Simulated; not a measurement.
# Zn_i (6-fold void) in ZnS (F-43m), charge +2, part 2 of 2

How does the lattice of ZnS (F-43m) respond to Zn_i (6-fold void) at charge +2, and which states lie at the filling edge? The model is a cell of 54 host atoms with 1 Zn put in.

Plane-wave PAW DFT, r2SCAN and PBEsol; relaxation and single points of a defect supercell at fixed charge in a uniform background.

So far: The structure; Relaxation, r2SCAN.

## Step 3: Single point on the relaxed structure

Level of this step: plane-wave PAW DFT, r2SCAN; single point of a charged defect supercell on the structure relaxed with r2SCAN; PAW set soft_1.

Defect states can disperse in a cell of this size, so the energy is taken again at a 2×2×2 shifted mesh, on the relaxed structure. This run also reports how far each state near the gap is spread.

The sampling is now a 2×2×2 shifted mesh.

Contents of qp2.point/input.yaml:

```yaml
crystal:
  checkpoint: "../qp2.relax.run"
  host: checkpoint
total_charge: 2
basis:
  ecutwfc: 500
  xc_grid: 2
hamiltonian:
  xc: r2scan
  pseudopotentials: { kind: paw, paw: { folder: soft_1 } }
kpoints:
  mp_grid: { grid: [2, 2, 2], shift: [0.5, 0.5, 0.5] }
scf:
  occupations: { method: fermi_dirac, width: 0.01 }
  max_iter: 100
output:
  forces: true
  eigenvalues: true
  charged_corrections:
    epsilon: 6.09
    static_epsilon: 9.21
    defect_position: [0.125, 0.291667, 0.791667]
  eigenstates: { localisation: true }
  populations: true
  band_densities: [{ bands: [v1, v1] }, { bands: [c1, c1] }]
  write_density: true
  write_potential: true
  volumetric_format: npy
  elf: true
checkpoint:
  read: "../qp2.relax.run"
  write: "../qp2.point.run"
  compress: false
  write_wavefunctions: false
  write_every: 100000
```

Run with:

```bash
> dft run input.yaml --threads 8 --pin off --max-ram 15073MiB --backend cpu --events-out ev --progress --plain --runs-dir out
```

Numbers of over 12 decimals in the logs are rounded to 6 here.

The log of the run:

```text
[...]
crystal.checkpoint: the structure is that of <dir>, a `relax` run, at its step 11: its result, under r2scan at a charge of 2 e; 55 atoms read, 0 with a starting moment; crystal.structure_sha256 for this input is
[...]
Crystal: 55 atoms, lattice volume = 1057.178 Å³
Basis set: ecut = 500 eV, 26813 PW (Γ), exchange–correlation on 180×180×180 points (8 copies of the dense FFT grid, shifted against one another)
Bands: 303, of which v1, the nominal top of the filled ones, is band 248 counted from 1 (247 counted from 0)
Symmetry: 1 space group operations
[...]
k-points: 4 of 8 (time reversal used)
[...]
Stability of the state it starts from, as read at its close in the unpolarized treatment: not read negative (Ritz values of 1 − χ₀K, real part plus size of imaginary part, from 1.0 to 1.8, by its mixing steps under no symmetry)
[...]
SCF iter   8: F=-117641.587340 eV  HF=-117641.587340 eV  |F-HF|=8.95e-8  |Δ(HF+E_count)|=   5.21e-9  Δρ=3.29e-6  dr2=6.28e-8  dr2_τ=8.57e-10  ethr=2.02e-11  ⟨swp⟩=21.8  Hψ=13911  notcnv=0
SCF 1 converged in 8 iterations: F = -117641.587340 eV  dr2 = 6.28e-8
[...]
SCF converged after 8 iterations
Free energy (F): -117641.587340 eV
[...]
Internal energy: -117641.587340 eV  (E = F + TS)
E sigma→0 (E₀):  -117641.587340 eV
Fermi energy:    7.088350 eV
[...]
--- Forces (eV/Å), atoms counted from 1 ---
  atom   1  Zn     0.02502427     0.02286032     0.02015156
  atom   2  S     -0.02709147    -0.02549674    -0.03693546
  [... 1 atom left out ...]
  atom   4  S     -0.08334922    -0.08548584     0.04152364
  [... 1 atom left out ...]
  atom   6  S     -0.00016945     0.00039632    -0.00131081
  atom   7  Zn     0.01382435     0.03195840     0.03420803
  [... 3 atoms left out ...]
  atom  11  Zn     0.02465930     0.02133766     0.02510877
  [... 5 atoms left out ...]
  atom  17  Zn     0.02451241     0.03447424     0.02609517
  atom  18  S     -0.08800241     0.04218053    -0.08771746
  [... 10 atoms left out ...]
  atom  29  Zn     0.03326001     0.03156861     0.01515419
  [... 12 atoms left out ...]
  atom  42  S      0.04211033    -0.08527545    -0.08467298
  [... 3 atoms left out ...]
  atom  46  S     -0.01785894    -0.02501449    -0.01881871
  [... 8 atoms left out ...]
  atom  55  Zn     0.00328455     0.00257454     0.00278495
  max |Σ_I F_I| component: 1.36e-3 eV/Å
--- Charged-cell corrections in eV (Makov–Payne, q = +2.000 e, ε = 6.090 of the electrons, 9.210 with the ions) ---
[...]
E_corr1          = +1.340772  (monopole, q²α_M/2εL)
  F Makov-Payne    = n/a  (the rows are of the electrons' constant alone; dft place-levels tells what screens the charge)
[...]
--- Band table (eV) ---
[...]
[... further k-points left out ...]
--- Löwdin populations: 55 sites ---
  site symbol       q [e]
     0     Zn     10.6821
     1      S      7.1043
  [... 1 atom left out ...]
     3      S      7.1306
  [... 1 atom left out ...]
     5      S      7.1321
     6     Zn     10.6820
  [... 3 atoms left out ...]
    10     Zn     10.6822
  [... 5 atoms left out ...]
    16     Zn     10.6628
    17      S      7.1305
  [... 10 atoms left out ...]
    28     Zn     10.6820
  [... 12 atoms left out ...]
    41      S      7.1306
  [... 3 atoms left out ...]
    45      S      7.1097
  [... 8 atoms left out ...]
    54     Zn     10.6808
  spilling = 0.010446 (of n_electrons = 496.000000)
--- Band densities, each state counted as filled ---
  window                                       electrons  max residual (eV)  cut levels
  bands: [v1, v1]                               2.000000             3.1e-9           1
  bands: [c1, c1]                               2.000000             2.5e-4           0
```

The job ended after 92 s (8 threads of Arm Neoverse V2, shared host; peak memory 7.3 GiB).

Under r2SCAN at a 2×2×2 shifted mesh the largest force component on this structure is 0.09 eV/Å.

States next to the filling edge at the first k-point, on the run's own zero (eigenstates.tsv). The participation number counts the atoms that a state is spread over, of 55; bands count from 0.

```csv
spin,band,energy (eV),occupation,participation,largest share on,share
both,242,5.114,2.00,34.5,S10,0.04
both,243,5.239,2.00,38.3,S26,0.05
both,244,5.303,2.00,41.6,S26,0.04
both,245,5.303,2.00,41.6,S26,0.04
both,246,5.728,2.00,38.7,S28,0.04
both,247,5.728,2.00,38.7,S32,0.04
both,248,8.441,0.00,11.3,Zn55,0.21
both,249,9.009,0.00,49.2,Zn7,0.04
both,250,9.655,0.00,44.5,Zn25,0.07
both,251,9.787,0.00,48.5,Zn25,0.04
both,252,9.873,0.00,33.5,Zn55,0.06
```

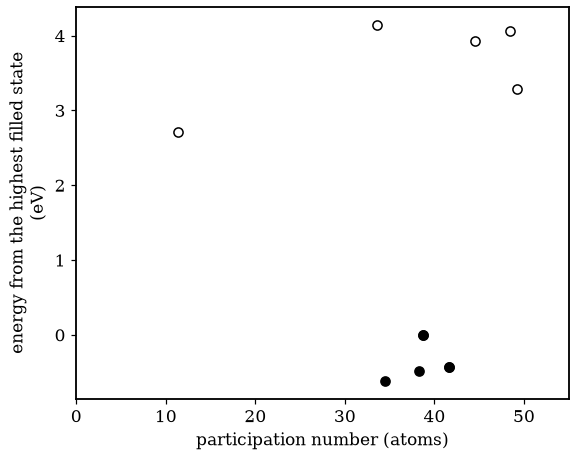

States next to the filling edge at the first k-point: energy against spread. Filled marks are occupied, open marks empty.

Under r2SCAN at the first k-point of a 2×2×2 shifted mesh, the highest filled state is spread over 39 of 55 atoms, and the lowest empty one, 2.71 eV above it, is spread over 11 of 55 atoms.

Löwdin populations of the atoms near the centre, and their excess over far atoms of the same element, which can also hold differences between inequivalent host sites (the log counts sites from 0):

```csv
atom,distance from the centre (Å),electrons,excess
Zn55,1.15,10.681,0.015
S4,2.21,7.131,0.020
S42,2.22,7.131,0.020
S6,2.23,7.132,0.022
Zn29,2.40,10.682,0.016
Zn11,2.40,10.682,0.016
Zn7,2.40,10.682,0.016
S18,3.47,7.130,0.020
```

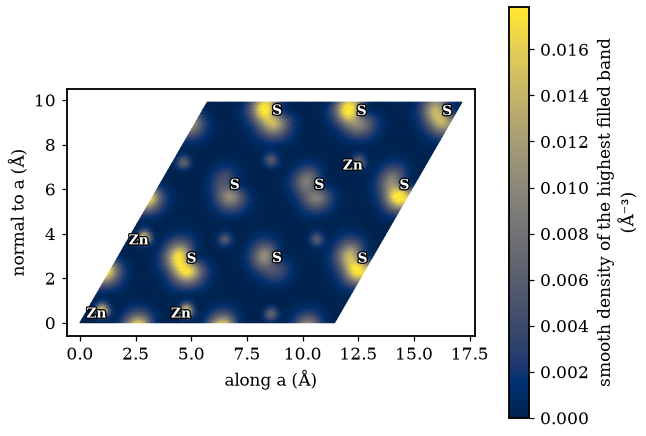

Smooth density of the highest filled band in the ac plane at fractional y = 0.292, through the centre, with atoms of S and Zn within 0.45 Å of it.

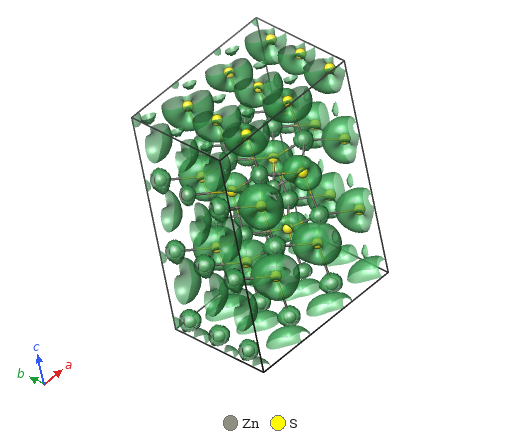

Surface of smooth density of the highest filled band = 0.0038 Å⁻³, which holds about 70 % of the integral of its size. Bonds to atoms that aren't drawn are left out.

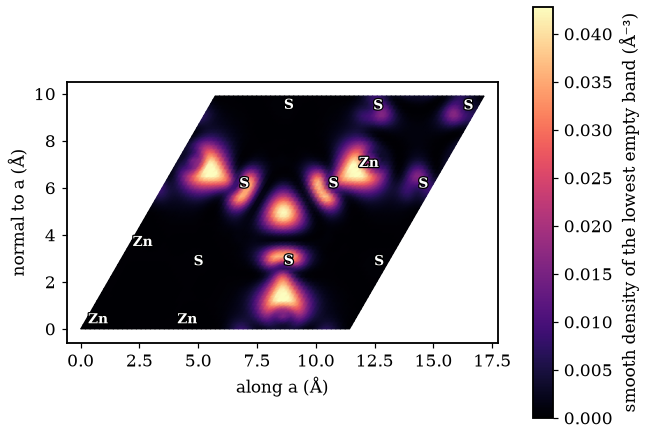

Smooth density of the lowest empty band in the ac plane at fractional y = 0.292, through the centre, with atoms of S and Zn within 0.45 Å of it.

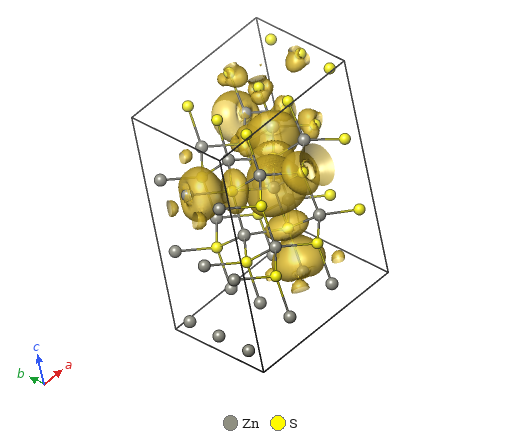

Surface of smooth density of the lowest empty band = 0.007 Å⁻³, which holds about 70 % of the integral of its size. Bonds to atoms that aren't drawn are left out.

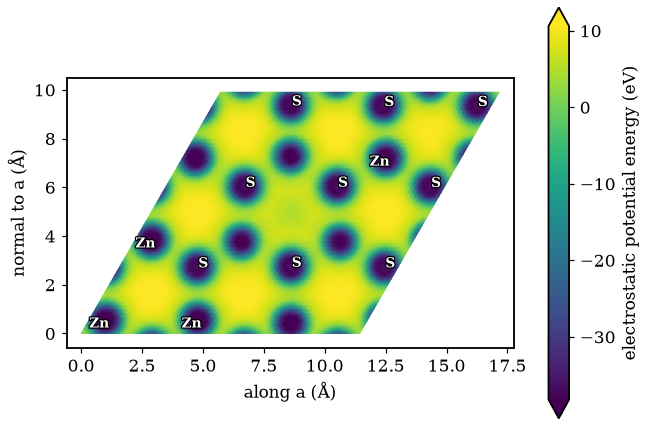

Electrostatic potential energy in the ac plane at fractional y = 0.292, through the centre, with atoms of S and Zn within 0.45 Å of it. With pseudopotentials it is smooth inside the atoms' cores, unlike the true potential.

## Step 4: Single point, PBEsol

PBEsol on the same structure is run to see how far the result rests on the functional, though not on the errors that semilocal functionals share. This run also reports how far each state near the gap is spread.

qp2.pbesol/input.yaml, as its differences from qp2.point/input.yaml of step 3:

```diff
@@ -5,7 +5,7 @@
 basis:
-  ecutwfc: 500
+  ecutwfc: 420
   xc_grid: 2
 hamiltonian:
-  xc: r2scan
-  pseudopotentials: { kind: paw, paw: { folder: soft_1 } }
+  xc: pbesol
+  pseudopotentials: { kind: paw, paw: { folder: soft_1 }, xc_functional: pbe }
 kpoints:
@@ -28,6 +28,4 @@
   volumetric_format: npy
-  elf: true
 checkpoint:
-  read: "../qp2.relax.run"
-  write: "../qp2.point.run"
+  write: "../qp2.pbesol.run"
   compress: false
```

The log of the run:

```text
[...]
Crystal: 55 atoms, lattice volume = 1057.178 Å³
Basis set: ecut = 420 eV, 20539 PW (Γ), exchange–correlation on 160×160×160 points (8 copies of the dense FFT grid, shifted against one another)
Bands: 303, of which v1, the nominal top of the filled ones, is band 248 counted from 1 (247 counted from 0)
Symmetry: 1 space group operations
[...]
k-points: 4 of 8 (time reversal used)
[...]
SCF iter   1: F=—  HF=-115819.518325 eV  |F-HF|=—  |Δ(HF+E_count)|=         —  Δρ=5.35e-2  dr2=1.68e1  ethr=3.10e-3  ⟨swp⟩=7.2  Hψ=5818  notcnv=0  defer=91
[...]
SCF iter  12: F=-115814.521503 eV  HF=-115814.521503 eV  |F-HF|=1.30e-8  |Δ(HF+E_count)|=   1.06e-7  Δρ=1.09e-6  dr2=1.55e-8  ethr=2.02e-11  ⟨swp⟩=22.5  Hψ=12316  notcnv=0
SCF 1 converged in 12 iterations: F = -115814.521503 eV  dr2 = 1.55e-8
[...]
SCF converged after 12 iterations
[...]
max |Σ_I F_I| component: 9.53e-7 eV/Å
[...]
E_corr1          = +1.340772  (monopole, q²α_M/2εL)
[...]
--- Band table (eV) ---
[...]
[... further k-points left out ...]
--- Löwdin populations: 55 sites ---
  site symbol       q [e]
     0     Zn     10.7188
     1      S      7.0519
  [... 1 atom left out ...]
     3      S      7.0762
  [... 1 atom left out ...]
     5      S      7.0774
     6     Zn     10.7185
  [... 3 atoms left out ...]
    10     Zn     10.7188
  [... 5 atoms left out ...]
    16     Zn     10.6982
    17      S      7.0760
  [... 10 atoms left out ...]
    28     Zn     10.7185
  [... 12 atoms left out ...]
    41      S      7.0762
  [... 3 atoms left out ...]
    45      S      7.0586
  [... 8 atoms left out ...]
    54     Zn     10.7177
  spilling = 0.011234 (of n_electrons = 496.000000)
--- Band densities, each state counted as filled ---
  window                                       electrons  max residual (eV)  cut levels
  bands: [v1, v1]                               2.000000             3.0e-9           1
  bands: [c1, c1]                               2.000000             1.6e-4           0
[key lines of the parts left out:]
Free energy (F): -115814.521503 eV
Fermi energy:    6.985650 eV
```

The job ended after 58 s (8 threads; peak memory 5.5 GiB).

Under PBEsol at a 2×2×2 shifted mesh the largest force component on this structure is 0.10 eV/Å, so it isn't at rest in these settings.

Under PBEsol at the first k-point of a 2×2×2 shifted mesh, the highest filled state is spread over 39 of 55 atoms, and the lowest empty one, 2.16 eV above it, is spread over 13 of 55 atoms.

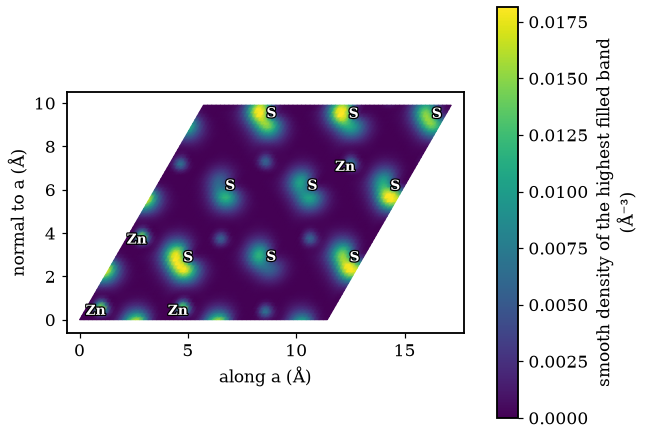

Smooth density of the highest filled band in the ac plane at fractional y = 0.292, through the centre, with atoms of S and Zn within 0.45 Å of it.

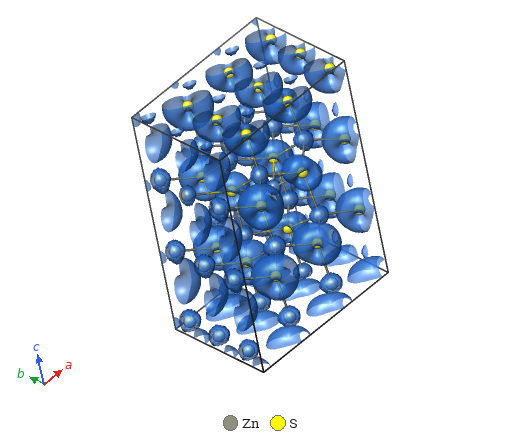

Surface of smooth density of the highest filled band = 0.0038 Å⁻³, which holds about 70 % of the integral of its size. Bonds to atoms that aren't drawn are left out.

From the caveats of place-levels on the r2SCAN run of this state at a 2×2×2 shifted mesh, each cut to its opening words:

- charge +2: it parts from the run at its places by a charge that spreads by about 1.8 Å along one vector (1.6 Å or more is wide), by its potential at epsilon 6.09, taken [...]
- charge +2: its alignment with the host at atomic sites is doubtful: the mean over the far sites moves by -0.0672 eV from their farther parts to their nearer, more than [...]
- charge +2: the far atoms show a dipole or second moment of the defect's charge, for which the correction takes or leaves out 0.197 eV: further moments aren't read, and [...]
- charge +2: its displacements don't fall off away from the defect: farther atoms stand 0.012 Å off the host's places

## Step 5: Summary of results

```
charge                                                                 : +2
total moment                                                           : none, the run has no spin polarisation
energy gained in the first finished relaxation of this state as set up : 3.03 eV, from the start as set up
largest displacement from the places given at the start (r2SCAN)       : 1.14 Å
neighbours of Zn55 (r2SCAN)                                            : S 2.32, S 2.32, S 2.32, S 2.33, Zn 2.87, Zn 2.87, Zn 2.87, Zn 2.88, Zn 2.88, Zn 2.88 Å
highest filled state at the first k-point (r2SCAN, 2×2×2 shifted mesh) : spread over 39 of 55 atoms
lowest empty state at the first k-point (r2SCAN, 2×2×2 shifted mesh)   : 2.71 eV above it, spread over 11 of 55 atoms
highest filled state at the first k-point (PBEsol, 2×2×2 shifted mesh) : spread over 39 of 55 atoms
lowest empty state at the first k-point (PBEsol, 2×2×2 shifted mesh)   : 2.16 eV above it, spread over 13 of 55 atoms
```

At charge +2 the cell relaxes by 3.03 eV from its start (a figure that depends in part on that start) in its first finished relaxation; after the last one (r2SCAN) atoms stand up to 1.14 Å from the places given at the start; at the first k-point (r2SCAN, 2×2×2 shifted mesh) the highest filled state is spread over 39 of 55 atoms and the lowest empty one lies 2.71 eV above it. place-levels (r2SCAN) holds charge +2 at 0 μB, and puts (+2/+1) at 2.27 eV (no change of the lowest state) above the valence top, with a gap of 2.70 eV. The energy fell by 3.028 eV from the randomly displaced start; against the sites as typed, Zn55 ends farthest off, by 1.14 Å, once the mean shift is taken out. Zn55 ends 1.15 Å from where it was put, so the defect's name tells the start alone. Against a neutral run at the same places, place-levels reads the difference in charge as wide (1.76 Å where it is widest against the cell, wide from 1.62 Å); the carrier so read can be that of either run. What this leaves open (r2SCAN results): r2SCAN makes the gap too small and tends to spread out bound carriers.

[Logs are printed without paths, hosts, clocks, repeated set-up lines and the standing remarks that a program may print on its own settings, such as how far it seeks lower states.]

[Hosts, paths, dates, database ids (printed as entryN), source tags and the programs' standing remarks are cut or masked in the printed files.]

[A defect's name tells the site on which it was built; relaxed atoms can leave that site.]

[For some hosts the program warned that the k-mesh of the response run may be too coarse for force constants and the static dielectric constant; such warnings are not shown here.]
